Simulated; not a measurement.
# CaSi2 (R-3m): phonon-mediated transition temperature, part 2 of 2

What Tc do the phonons of CaSi2 (R-3m) give, and how does it depend on μ*? The cell shown first is a relaxed one, from steps not shown here.

DFT PBEsol, scalar-relativistic, plane waves, PAW; PAW set soft_1.

So far, log mean phonon energy ħω_log (meV): step 2 (coupling and resistivity: q 3×3×3, k 6×6×6, scattering …) 26.1.

### 3. Electron–phonon run: q 3×3×3, k 9×9×9, scattering 12×12×12

The next rung changes the k mesh of the density and its response.

input.yaml

```yaml
crystal:
  lattice:
    - [1.9058531655, 1.1003448381, 5.2150875793]
    - [-1.9058531655, 1.1003448381, 5.2150875793]
    - [0.0, -2.2006896763, 5.2150875793]
  atoms:
    - { symbol: Ca, position: [0.0, 0.0, 0.0] }
    - { symbol: Si, position: [0.8024174731, 0.8024174731, 0.8024174731] }
    - { symbol: Si, position: [0.1975825269, 0.1975825269, 0.1975825269] }
kpoints:
  mp_grid: { grid: [9, 9, 9] }
hamiltonian:
  xc: pbesol
  pseudopotentials: { kind: paw, paw: { folder: soft_1 }, xc_functional: pbe }
scf:
  occupations: { method: methfessel_paxton, width: 0.2 }
output:
  eigenvalues: true
phonons:
  method: dfpt
  qmesh: [3, 3, 3]
  temperatures: { t_max: 1000, t_step: 50 }
  qpath:
    path:
      - [[0.0, 0.0, 0.0], [0.5, 0.5, 0.5], [0.80365475, 0.19634525, 0.5]]
      - [[0.5, -0.19634525, 0.19634525], [0.5, 0.0, 0.0], [0.0, 0.0, 0.0], [0.34817262, -0.34817262, 0.0]]
      - [[0.65182738, 0.0, 0.34817262], [0.5, 0.0, 0.5], [0.0, 0.0, 0.0]]
    npoints: 10
  electrical_resistivity:
    mesh: [12, 12, 12]
    temperatures: [20.0, 50.0, 77.0, 100.0, 150.0, 200.0, 300.0, 400.0, 600.0, 800.0]
  superconductivity: { mesh: [12, 12, 12] }
```

The mesh is denser.

Started as:

```
$ dft run input.yaml --threads 4 --pin off --max-ram 12288MiB --backend cpu --events-out ev --progress --plain --runs-dir out
```

Numbers of over 12 decimals in the logs are rounded to 6 here.

Log:

```text
[...]
Crystal: 3 atoms, lattice volume = 65.619 Å³
Basis set: ecut = 420 eV, 1271 PW (Γ), exchange–correlation on 80×80×80 points (8 copies of the dense FFT grid, shifted against one another)
Bands: 13, of which v1, the nominal top of the filled ones, is band 9 counted from 1 (8 counted from 0)
Symmetry: 12 space group operations
k-points: 85 of 729
[...]
SCF iter   1: F=—  HF=-3038.370380 eV  |F-HF|=—  |Δ(HF+E_count)|=         —  Δρ=3.38e-2  dr2=1.19e0  ethr=3.10e-3  ⟨swp⟩=7.0  Hψ=8018  notcnv=0
[...]
SCF iter  10: F=-3037.972217 eV  HF=-3037.972217 eV  |F-HF|=0.00e0  |Δ(HF+E_count)|=  2.86e-11  S|Δr|=    0.00e0  Δρ=5.89e-8  dr2=2.27e-12  ethr=1.00e-12  ⟨swp⟩=6.5  Hψ=5447  notcnv=0
SCF 1 converged in 10 iterations: F = -3037.972217 eV  dr2 = 2.27e-12
[...]
SCF iter   4: F=-3037.972217 eV  HF=-3037.972217 eV  |F-HF|=4.55e-13  |Δ(HF+E_count)|=  5.46e-12  S|Δr|=    0.00e0  Δρ=1.85e-8  dr2=1.97e-13  ethr=1.00e-12  ⟨swp⟩=2.0  Hψ=2212  notcnv=0
SCF 2 converged in 4 iterations: F = -3037.972217 eV  dr2 = 1.97e-13
[...]
NSCF: frozen V_eff on 85 k-points
[...]
SCF iter   1: F=—  HF=-3038.370380 eV  |F-HF|=—  |Δ(HF+E_count)|=         —  Δρ=3.38e-2  dr2=1.19e0  ethr=3.10e-3  ⟨swp⟩=7.0  Hψ=8018  notcnv=0
[...]
SCF iter  10: F=-3037.972217 eV  HF=-3037.972217 eV  |F-HF|=0.00e0  |Δ(HF+E_count)|=  2.86e-11  S|Δr|=    0.00e0  Δρ=5.89e-8  dr2=2.36e-12  ethr=1.00e-12  ⟨swp⟩=2.8  Hψ=2520  notcnv=0
SCF 3 converged in 10 iterations: F = -3037.972217 eV  dr2 = 2.36e-12
[...]
SCF converged after 10 iterations
[...]
Free energy (F): -3037.972217 eV
[...]
Internal energy: -3037.971760 eV  (E = F + TS)
E sigma→0 (E₀):  -3037.972103 eV
Entropy (-TS):   -0.000457 eV (-0.152 meV/atom)
Fermi energy:    7.492157 eV
[...]
--- Band table (eV; the first three rows and the last of 85) ---
  k-point 0: bands = [... 5 lower, 3.2343, 5.0676, 6.5306, 6.5306, 9.5611, 10.4717, 10.4717, 10.4720]
  k-point 1: bands = [... 5 lower, 3.2028, 5.2764, 5.6268, 6.2750, 9.7810, 10.1115, 10.2531, 10.8149]
  k-point 2: bands = [... 5 lower, 2.8807, 4.4494, 5.7662, 5.7830, 8.9010, 9.4560, 10.4893, 10.8717]
  k-point 84: bands = [... 5 lower, 1.7156, 5.6121, 6.5511, 8.1473, 8.5566, 9.3194, 9.5022, 10.8639]
[...]
ASR residual: 6.090e-5 → 0.000e0 eV/Å²; symmetrization residual: 2.317e-7 eV/Å²
  ASR residual per site (eV/Å²): 6.09e-5 7.22e-6 7.22e-6
  Γ frequencies (cm⁻¹): 0.00 0.00 0.00 170.62 170.62 267.73 358.73 419.41 419.41
--- Phonons (arbitrary-q DFPT): 6 irreducible q on the 3×3×3 mesh ---
[...]
interpolated dispersion: 73 rows × 9 modes
[...]
--- Electrical resistivity: potentials and phonons of a 3×3×3 supercell ---
[...]
at the Fermi level of each mesh (of a tensor a third of its trace):
[...]
12×12×12                     0.4689              2.4846    0.1691    0.2235          25.935
          6×6×6                     0.3219              2.3661    0.1390    0.1686          26.637
          3×3×3                     0.2635              2.4781    0.1312    0.1457          26.773
  resistivity on the deck's mesh, µΩ·cm:
[...]
20.00     1.1687e-2              no     1.4740e-2     1.4740e-2     5.5796e-3       2.6224e-2         1.9018e-2
     50.00     7.7372e-1              no     9.4696e-1     9.4696e-1     4.2726e-1        1.1434e0         8.1644e-1
     77.00      3.1365e0              no      3.7121e0      3.7121e0      1.9854e0        4.1431e0          3.1564e0
    100.00      6.1135e0              no      7.1211e0      7.1211e0      4.0983e0        7.5923e0          6.0460e0
    150.00      1.3865e1              no      1.5896e1      1.5896e1      9.8025e0        1.6017e1          1.3515e1
    200.00      2.1895e1              no      2.4963e1      2.4963e1      1.5761e1        2.4497e1          2.1256e1
    300.00      3.6797e1              no      4.1821e1      4.1821e1      2.6750e1        4.0473e1          3.5646e1
    400.00      5.0152e1              no      5.7044e1      5.7044e1      3.6368e1        5.5391e1          4.8531e1
    600.00      7.4041e1              no      8.4775e1      8.4775e1      5.2574e1        8.3698e1          7.1465e1
    800.00      9.5864e1              no      1.1068e2      1.1068e2      6.6228e1        1.1098e2          9.2241e1
[...]
vibrations of 27 cells: unjudged by the run; compare a larger repeat
[...]
--- Superconductivity: potentials and phonons of a 3×3×3 supercell ---
           mesh         λ    ħω_log (meV)  μ* declared at (meV)
       12×12×12    0.1691          25.935               31.272
          6×6×6    0.1390          26.637               31.370
          3×3×3    0.1312          26.773               31.992
  λ by the species' shares of the modes' patterns: Ca 0.0562, Si 0.1129
[...]
0.08      0.000         0.000    none_found    none_found    none_found    none_found     none_found
      0.10      0.000         0.000    none_found    none_found    none_found    none_found     none_found
      0.12      0.000         0.000    none_found    none_found    none_found    none_found     none_found
      0.13      0.000         0.000    none_found    none_found    none_found    none_found     none_found
      0.14      0.000         0.000    none_found    none_found    none_found    none_found     none_found
      0.16          -             -    none_found    none_found    none_found    none_found     none_found
      0.20          -             -    none_found    none_found    none_found    none_found     none_found
  none_found: no transition down to 0.1 K
[...]
vibrations of 27 cells: unjudged by the run; compare a larger repeat
[...]
```

The job ended after 11 min (4 threads of Intel Xeon Platinum 8488C (Sapphire Rapids), shared host; peak memory 5 GiB; 42 min of CPU time).

This step gave:

```yaml
zero_point_energy: 0.1359 eV/cell
highest_frequency_solved_or_plainly_interpolated: 424.7 cm⁻¹
debye_temperature_second_moment: 493 K
resistivity_at_300_k: 36.8 μΩ cm, mean of the axes
coupling_constant_lambda: 0.1691
density_of_states_at_the_fermi_level: 0.4689 states/eV a spin and cell
log_mean_phonon_energy_omega_log: 25.94 meV
transport_coupling_constant_lambda_tr: 0.215, 0.215, 0.2403 (xx, yy, zz)
drude_plasma_energy: 2.206, 2.206, 2.964 eV (xx, yy, zz)
resistivity_times_mean_free_path: 45.65, 45.65, 33.72 × 10⁻¹⁶ Ω m² (xx, yy, zz)
second_moment_phonon_energy_omega: 31.27 meV
```

An empty cell: under 1 mK by a formula, or no transition down to the floor of the Eliashberg search. Transition temperatures:

| μ* | McMillan Tc (K) | Allen–Dynes Tc (K) |
| --- | --- | --- |
| 0.08 | - | - |
| 0.1 | - | - |
| 0.12 | - | - |
| 0.13 | - | - |
| 0.14 | - | - |
| 0.16 | - | - |
| 0.2 | - | - |

The Eliashberg function α²F has structure finer than the step of the table below, so its rows give means over 5 meV, whole bins alone (the curve runs from 0.206 to 52.5 meV). Peaks (meV: height): α²F 26.6: 0.197, 29.4: 0.136, 45.1: 0.169, 49.2: 0.434; α²F tr 24.1: 0.128, 26.6: 0.267, 29.4: 0.256, 43.0: 0.301, 49.2: 0.373.

The Eliashberg function α²F by phonon energy; means over each step:

| phonon energy (meV) | α²F | α²F tr |
| --- | --- | --- |
| 5 | 0.00165 | 9.5e-4 |
| 10 | 0.00792 | 0.00585 |
| 15 | 0.0258 | 0.0311 |
| 20 | 0.0608 | 0.0916 |
| 25 | 0.102 | 0.139 |
| 30 | 0.0722 | 0.138 |
| 35 | 0.00139 | 0.00173 |
| 40 | 0.00321 | 0.00777 |
| 45 | 0.114 | 0.129 |

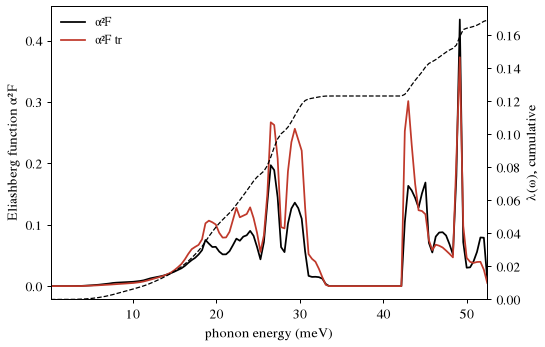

Eliashberg function α²F against phonon energy. The dashed line is the running λ.

The Eliashberg function α²F has structure finer than the step of the table below, so its rows give means over 2.5 meV, whole bins alone (the curve runs from 0.206 to 52.5 meV). Peaks (meV: height): α²F 26.55: 0.197, 29.43: 0.136, 45.07: 0.169, 49.19: 0.434; Ca 18.73: 0.0446, 23.67: 0.0409, 26.55: 0.0594, 29.43: 0.0677; Si 26.55: 0.138, 45.07: 0.167, 49.19: 0.432.

The Eliashberg function α²F by phonon energy; means over each step:

| phonon energy (meV) | α²F | Ca | Si |
| --- | --- | --- | --- |
| 2.5 | 1.1e-4 | 4.0e-5 | 5.8e-5 |
| 5.0 | 0.00134 | 5.8e-4 | 7.7e-4 |
| 7.5 | 0.00464 | 0.00207 | 0.00259 |
| 10.0 | 0.00725 | 0.00334 | 0.00390 |
| 12.5 | 0.0135 | 0.00660 | 0.00692 |
| 15.0 | 0.0240 | 0.0127 | 0.0113 |
| 17.5 | 0.0485 | 0.0283 | 0.0202 |
| 20.0 | 0.0612 | 0.0318 | 0.0293 |
| 22.5 | 0.0713 | 0.0342 | 0.0371 |
| 25.0 | 0.0804 | 0.0242 | 0.0562 |
| 27.5 | 0.126 | 0.0422 | 0.0833 |
| 30.0 | 0.0958 | 0.0482 | 0.0476 |
| 32.5 | 0.0102 | 0.00597 | 0.00426 |
| 35.0 | 0 | 0 | 0 |
| 37.5 | 0 | 0 | 0 |
| 40.0 | 0 | 0 | 0 |
| 42.5 | 0.0762 | 9.2e-4 | 0.0753 |
| 45.0 | 0.117 | 0.00152 | 0.115 |
| 47.5 | 0.0838 | 0.00157 | 0.0822 |
| 50.0 | 0.121 | 8.1e-4 | 0.120 |

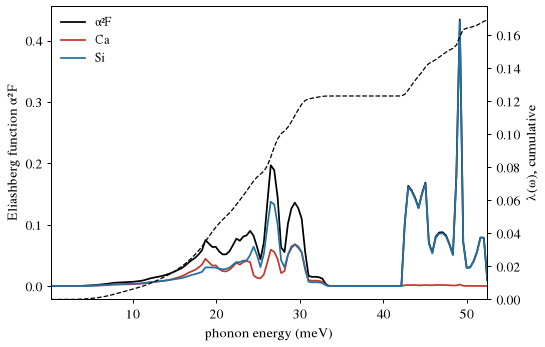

Eliashberg function α²F, plotted against phonon energy. The dashed line is the running λ.

Against step 2 (now k-mesh 9×9×9), the log mean phonon energy ħω_log goes from 26.1 to 25.9 meV, the free energy moves by -8.0 meV an atom and the coupling constant λ goes from 0.177 to 0.169.

### 4. Summary of results

```yaml
meshes: q 3×3×3, k 9×9×9, scattering 12×12×12
coupling_constant_lambda: 0.169
log_mean_phonon_energy_omega_log: 25.9 meV
```

What this shows: In the last run (PBEsol, q 3×3×3, k 9×9×9, scattering 12×12×12), with λ = 0.17 and ħω_log = 25.9 meV, Tc at μ* = 0.13 is under 1 mK by the formulas. In that run Allen and Dynes's formula gives no transition above 0.05 K at μ* = 0.10 or more. By the run's own test λ is not converged in the fine mesh: it moves by 18 % between the two finest. The run's transport test calls it not converged in the mesh; ρ(300 K) moves by 11 % in the component that moves most. Over the runs, λ takes the values 0.177 and 0.169, in the order shown. μ* is a typed number, phonons are harmonic, and spin fluctuations are left out; with λ this near or under μ*(1 + 0.62 λ), the formulas give Tc only to its order of magnitude, or none.

[Logs are printed without paths, hosts, clocks, repeated set-up lines and the standing remarks that a program may print on its own settings, such as how far it seeks lower states.]

[Hosts, paths, dates, database ids (printed as entryN), source tags and the programs' standing remarks are cut or masked in the printed files.]
